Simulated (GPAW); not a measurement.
# RbBr: optical spectrum from first principles

Wanted: where RbBr starts to absorb, how strongly, and its refractive index. The cell comes from an older database entry, whose edges can differ from later determinations, mostly by under a per cent.

Main program and level: GPAW 26.7.0; DFT, PBE, plane-wave PAW (GPAW data sets), scalar-relativistic, RPA, optical limit.

The database entry behind the starting cell differs from later determinations by our own check (about 0.5 % short), so it need not match the best structure at ambient conditions.

### Step 1. Starting point

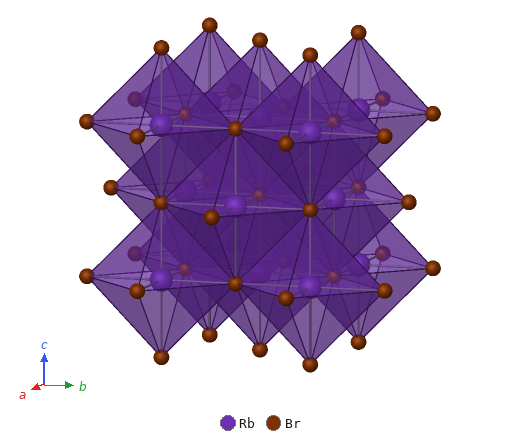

Start, viewed slightly off an axis; rubidium purple, bromine brown. This picture shows the conventional cell, with its axes. Some periodic images of atoms are drawn too.

As a file:

```cif
data_structure
_symmetry_space_group_name_H-M 'Fm-3m'
_symmetry_Int_Tables_number 225
_cell_length_a 6.8540
_cell_length_b 6.8540
_cell_length_c 6.8540
_cell_angle_alpha 90.000
_cell_angle_beta 90.000
_cell_angle_gamma 90.000
_cell_volume 321.98
loop_
_atom_site_label
_atom_site_type_symbol
_atom_site_symmetry_multiplicity
_atom_site_Wyckoff_symbol
_atom_site_fract_x
_atom_site_fract_y
_atom_site_fract_z
_atom_site_occupancy
Rb1 Rb 4 a 0.00000 0.00000 0.00000 1
Br1 Br 4 b 0.50000 0.00000 0.00000 1
```

### Step 2. Bands for the response

At the fixed density, many empty bands are solved on the mesh of the response, since the spectrum sums over them.

This step: DFT, PBE, plane-wave PAW (GPAW data sets), scalar-relativistic, bands at fixed density (GPAW 26.7.0).

File nscf.py:

```python
from ase.dft.bandgap import bandgap
from gpaw import GPAW, FermiDirac

calc = GPAW('gs.gpw').fixed_density(kpts={'size': (9, 9, 9), 'gamma': True}, nbands=51, convergence={'bands': 45},
                                    occupations=FermiDirac(0.001), txt='nscf.txt')
print('gap (eV)', bandgap(calc, output=None)[0])
print('direct gap (eV)', bandgap(calc, direct=True, output=None)[0])
print('top band over the Fermi level (eV)', min(calc.get_eigenvalues(kpt=k)[44] for k in range(len(calc.get_ibz_k_points()))) - calc.get_fermi_level())
calc.write('full.gpw', mode='all')
```

The run is started by

```
> OMP_NUM_THREADS=1 python nscf.py
```

Numbers of over 12 decimals in the logs are rounded to 6 here.

The log of the run:

```text
Diagonalizing LCAO Hamiltonian
Converting LCAO to pw mode
convergence criteria:
- Maximum integral of absolute [eigenst]ate change: 4e-08 eV^2 / valence electron
maximum number of iterations: 150

SCF iterations
|iter     |      energy | eigst |  dens |
|iter:   1||             | +3.84 |       |
|iter:   2||             | +2.49 |       |
|iter:   3||             | +1.44 |       |
|iter:   4||             | +0.12 |       |
|iter:   5||             | -1.06 |       |
|iter:   6||             | -2.07 |       |
|iter:   7||             | -3.02 |       |
|iter:   8||             | -3.99 |       |
|iter:   9||             | -4.88 |       |
|iter:  10||             | -5.76 |       |
|iter:  11||             | -6.49 |       |
|iter:  12||             | -7.06 |       |
|iter:  13||             | -7.59c|       |
SCF steps: 13
  __  _  _
 | _ |_)|_||  |
 |__||  | ||/\| - 26.7.0

Versions:
  Python: 3.12.14
  ASE:    3.29.0
  Numpy:  2.5.5
  Scipy:  1.18.1
  Libxc:  7.0.0

Input parameters:
  mode=PW(ecut=500.0),
  convergence={'bands': 45},
  gpts=array([25, 25, 25]),
  kpts=MonkhorstPack(size=(9, 9, 9), gamma=True),
  maxiter=150,
  nbands=51,
  occupations=Occupations(name='fermi-dirac', width=0.001, fixmagmom=False),
  parallel={},
  xc=XC(name='PBE')

--- standard output ---
gap (eV) 4.367743
direct gap (eV) 4.367743
top band over the Fermi level (eV) 28.943161
```

The job ended after 73 s (1 thread of Arm Neoverse V1, shared host; peak memory 0.22 GiB).

Numbers from this step:

```
gap on the k-mesh      : 4.368 eV
direct gap on the mesh : 4.368 eV
```

### Step 3. Dielectric function, RPA

Local fields let the induced charge screen the field inside the cell, which as a rule lowers ε, most along directions where the density is uneven.

This step: DFT, PBE, plane-wave PAW (GPAW data sets), scalar-relativistic, RPA, optical limit (GPAW 26.7.0).

File df.py:

```python
from gpaw.response.df import DielectricFunction

df = DielectricFunction('full.gpw', frequencies={'type': 'nonlinear', 'domega0': 0.03, 'omega2': 8},
                        ecut=50,
                        eta=0.15,
                        nbands=45,
                        txt='df.txt')
for direction in ['x']:
    df.get_dielectric_function(xc='RPA', direction=direction, filename=f'df_{direction}.csv')
```

The run is started by

```
> OMP_NUM_THREADS=1 python df.py
```

The log of the run:

```text
Using integrator: PointIntegrator
NonLinearFrequencyDescriptor(from 0.000 to 58.991 eV, 486 points)
Nonperiodic BCs:  [False False False]
Using integrator: PointIntegrator
NonLinearFrequencyDescriptor(from 0.000 to 58.991 eV, 486 points)
Nonperiodic BCs:  [False False False]

Calculating chi0 body with:
    Ground state adapter containing:
    Number of spins: 1
    Number of kpoints: 729
    Number of irreducible kpoints: 35
    Number of completely occupied states: 8
    Number of partially occupied states: 8

    Linear response parametrization:
    q_c: [0.0, 0.0, 0.0]
    Number of frequency points: 486
    Planewave cutoff: 50.0
    Number of bands: 45
    Number of planewaves: 59
    Broadening (eta): 0.15

Integrating chi0 body.

Symmetries of q_c:
    Direct symmetries (Uq -> q): 48
    Indirect symmetries (TUq -> q): 0
In total 48 allowed symmetries.

35 groups of equivalent kpoints. 95.198903% reduction.

Integral kind: spectral function

Calculating chi0 optical extensions with:
    Ground state adapter containing:
    Number of spins: 1
    Number of kpoints: 729
    Number of irreducible kpoints: 35
    Number of completely occupied states: 8
    Number of partially occupied states: 8

    Linear response parametrization:
    Number of frequency points: 486
    Planewave cutoff: 50.0
    Number of bands: 45
    Number of planewaves: 59
    Broadening (eta): 0.15
Integrating chi0 head and wings.

Symmetries of q_c:
    Direct symmetries (Uq -> q): 48
    Indirect symmetries (TUq -> q): 0
In total 48 allowed symmetries.

35 groups of equivalent kpoints. 95.198903% reduction.

Integral kind: spectral function wings
```

Wall time 10 s (1 thread); peak memory 0.29 GiB.

This step gave:

| Property | Result |
| --- | --- |
| electronic dielectric constant ε∞, mean over x, y and z (by symmetry where fewer were run) | 2.352 |
| main peak of Im epsilon, first axis | 7.251 eV |
| centre of weight of the strongest loss peak in the window | 11.70 eV |

The Im ε, E ∥ x has structure finer than the step of the table below, so its rows give means over 1 eV, whole bins alone (the curve runs from 0 to 14.0 eV). Peaks (eV: height): 7.3: 2.82, 9.8: 2.69.

Values under the direct gap are tails of Lorentzian lines. Table of Im ε, E ∥ x by photon energy; means over each step:

```
photon energy (eV)  Im ε, E ∥ x
                 1      0.00559
                 2       0.0129
                 3       0.0263
                 4       0.0926
                 5        0.545
                 6         1.13
                 7         2.15
                 8         1.50
                 9         1.86
                10         2.34
                11         1.25
                12        0.796
                13        0.579
```

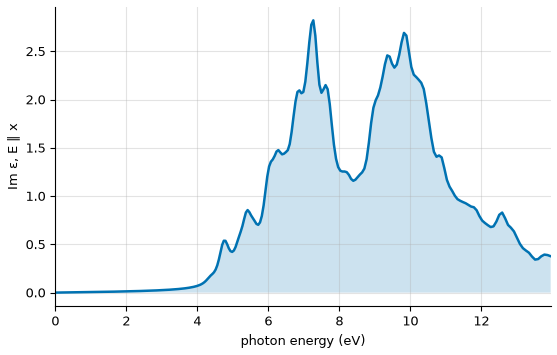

Im ε, E ∥ x, plotted against photon energy.

Re ε, E ∥ x against photon energy:

```
photon energy (eV)  Re ε, E ∥ x
                 0         2.35
                 1         2.37
                 2         2.43
                 3         2.55
                 4         2.82
                 5         3.09
                 6         3.42
                 7         2.91
                 8         1.57
                 9         2.39
                10        0.804
                11        0.347
                12        0.683
                13        0.776
```

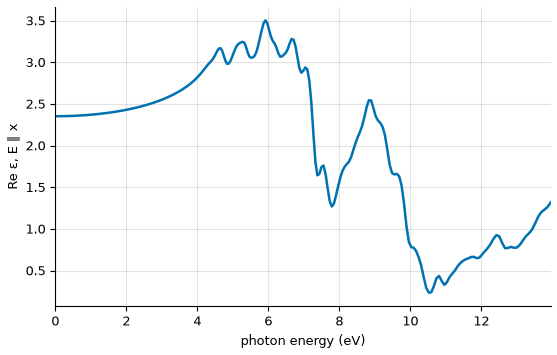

Re ε, E ∥ x, plotted against photon energy.

The reflectivity at normal incidence, E ∥ x has structure finer than the step of the table below, so its rows give means over 1 eV, whole bins alone (the curve runs from 0 to 14.0 eV). Peaks (eV: height): 7.3: 14.8, 10.4: 16.6.

Reflectivity at normal incidence, E ∥ x against photon energy; means over each step:

```
photon energy (eV)  reflectivity at normal incidence, E ∥ x (%)
                 1                                         4.52
                 2                                         4.78
                 3                                         5.31
                 4                                         6.51
                 5                                         8.11
                 6                                         9.68
                 7                                         12.3
                 8                                         7.65
                 9                                         10.1
                10                                         14.9
                11                                         10.8
                12                                         4.54
                13                                         2.44
```

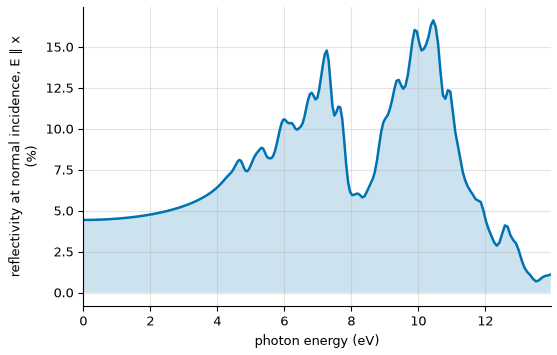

Reflectivity at normal incidence, E ∥ x, plotted against photon energy.

The loss function −Im 1/ε at q → 0, E ∥ x has structure finer than the step of the table below, so its rows give means over 0.5 eV, whole bins alone (the curve runs from 0 to 14.0 eV). Peaks (eV: height): 7.85: 0.378, 11.25: 0.799, 12.67: 0.651.

Values under the direct gap are tails of Lorentzian lines. Table of loss function −Im 1/ε at q → 0, E ∥ x by energy loss; means over each step:

```
energy loss (eV)  loss function −Im 1/ε at q → 0, E ∥ x
             0.5                                 4.8e-4
             1.0                                 9.9e-4
             1.5                                0.00153
             2.0                                0.00216
             2.5                                0.00292
             3.0                                0.00393
             3.5                                0.00549
             4.0                                0.00935
             4.5                                 0.0286
             5.0                                 0.0508
             5.5                                 0.0736
             6.0                                 0.0923
             6.5                                  0.125
             7.0                                  0.168
             7.5                                  0.287
             8.0                                  0.318
             8.5                                  0.212
             9.0                                  0.201
             9.5                                  0.270
            10.0                                  0.362
            10.5                                  0.542
            11.0                                  0.737
            11.5                                  0.750
            12.0                                  0.702
            12.5                                  0.584
            13.0                                  0.576
            13.5                                  0.305
```

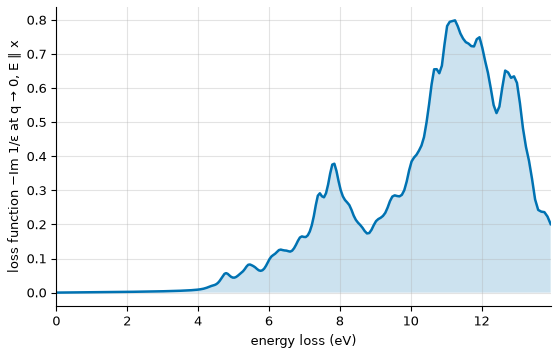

Loss function −Im 1/ε at q → 0, E ∥ x, plotted against energy loss.

The Im ε, E ∥ x has structure finer than the step of the table below, so its rows give means over 1 eV, whole bins alone (the curve runs from 0 to 14.0 eV). Peaks (eV: height): without local fields 7.2: 3.98, 9.3: 3.97; with local fields 7.3: 2.82, 9.8: 2.69.

Values under the direct gap are tails of Lorentzian lines. Im ε, E ∥ x against photon energy; means over each step:

```
photon energy (eV)  without local fields  with local fields
                 1               0.00792            0.00559
                 2                0.0182             0.0129
                 3                0.0366             0.0263
                 4                 0.119             0.0926
                 5                 0.674              0.545
                 6                  1.73               1.13
                 7                  3.25               2.15
                 8                  2.18               1.50
                 9                  3.43               1.86
                10                  2.50               2.34
                11                  1.04               1.25
                12                 0.947              0.796
                13                 0.741              0.579
```

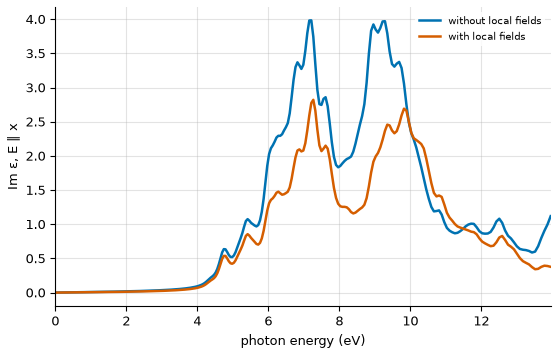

Im ε, E ∥ x, plotted against photon energy.

Optical constants at common wavelengths, from n + ik = √ε:

```
wavelength (nm)     n      k  R (%)     1/α
           1550  1.54  0.001    4.5   87 µm
            633  1.56  0.004    4.8   13 µm
            532  1.57  0.005    4.9  8.3 µm
            450  1.59  0.007    5.1  5.3 µm
            308  1.68  0.022    6.5  1.1 µm
            248  1.76  0.121    7.8  163 nm
            193  1.80  0.399   10.0   39 nm
```

Below the direct gap, k and the depth come from the tails of the Lorentzian lines, not from transitions.

Rows near the edge hang on the gap, which this functional as a rule makes too small, and phonon-assisted absorption is left out.

### Step 4. Outcome

- electronic dielectric constant ε∞, mean over x, y and z (by symmetry where fewer were run) (RPA): 2.35
- main peak of Im epsilon, first axis: 7.25 eV
- centre of weight of the strongest loss peak in the window, first axis: 11.7 eV

What this shows: At this level (PBE, RPA) RbBr has ε∞ = 2.35 and n = 1.54 at 1550 nm, and Im ε peaks at 7.3 eV. On the mesh the gap is 4.37 eV and the least direct gap 4.37 eV. Local fields change the static value along x from 2.81 to 2.35 (-16 %). Distinct maxima of Im ε, read by a parabola through the highest points, lie at 5.42 eV (0.86), 7.25 eV (2.8), 9.38 eV (2.5) and 9.84 eV (2.7). Excitons and phonon-assisted transitions are missing; PBE gaps are as a rule too small, which pulls the onset down and ε∞ up. The sum runs over mesh points, so small or evenly spaced maxima can still be ripples of the mesh.

[Machine, clock and banner lines and Python warnings are left out of the logs.]

[Logs are printed without paths, hosts, clocks, repeated set-up lines and the standing remarks that a program may print on its own settings, such as how far it seeks lower states.]

[Hosts, paths, dates, database ids (printed as entryN), source tags and the programs' standing remarks are cut or masked in the printed files.]
